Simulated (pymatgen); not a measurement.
# FeP seen with X-rays and with neutrons

FeP (space group Pnma, No. 62), a = 5.187 Å, b = 3.093 Å and c = 5.793 Å. Both patterns were computed from this one structure by kinematic theory, for Co Kα radiation (1.7903 Å) and neutrons of 1.1545 Å (nuclear scattering alone). The axis Q = 4π sin θ/λ doesn’t depend on the wavelength, so lines of the same planes stand at the same place.

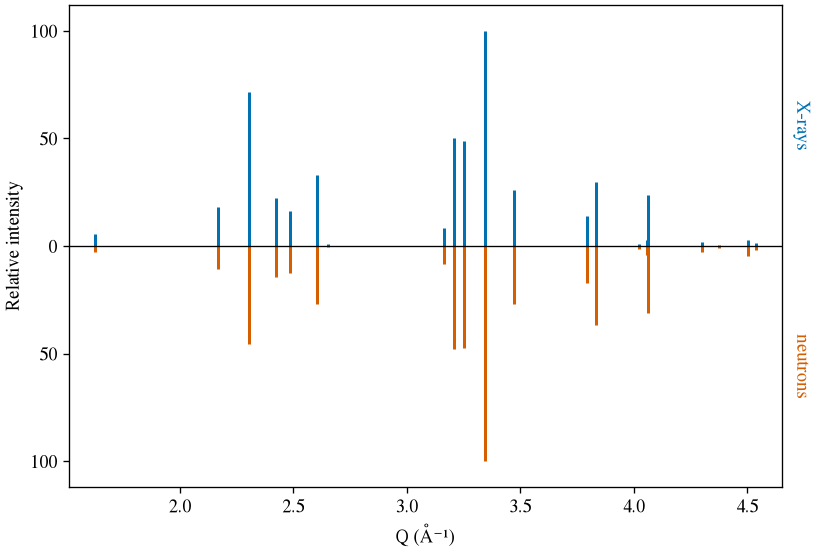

(211), at d = 1.880 Å, is the strongest line with both in the range shown. (011) goes from 71 % with X-rays to 45 % with neutrons. X-rays scatter from electrons, so Fe with 26 of them outweighs P with 15, and the atoms' scattering falls off towards high Q. Neutrons scatter from nuclei, without such a fall-off, and with scattering lengths that have nothing to do with the number of electrons: 9.4 fm for Fe and 5.1 fm for P. The X-ray pattern was computed with the atoms at rest, the neutron pattern with B factors of 0.8 to 0.9 Å². Both patterns are scaled to their strongest line in the range shown; lines under about 0.5 % are missing.

What the underlying runs cost (pymatgen, FeP), all on 1 thread of Arm Neoverse V1, shared host:

| run | wall time |
| --- | --- |
| X-ray powder pattern | 1.7 s |
| neutron powder pattern | 1.5 s |
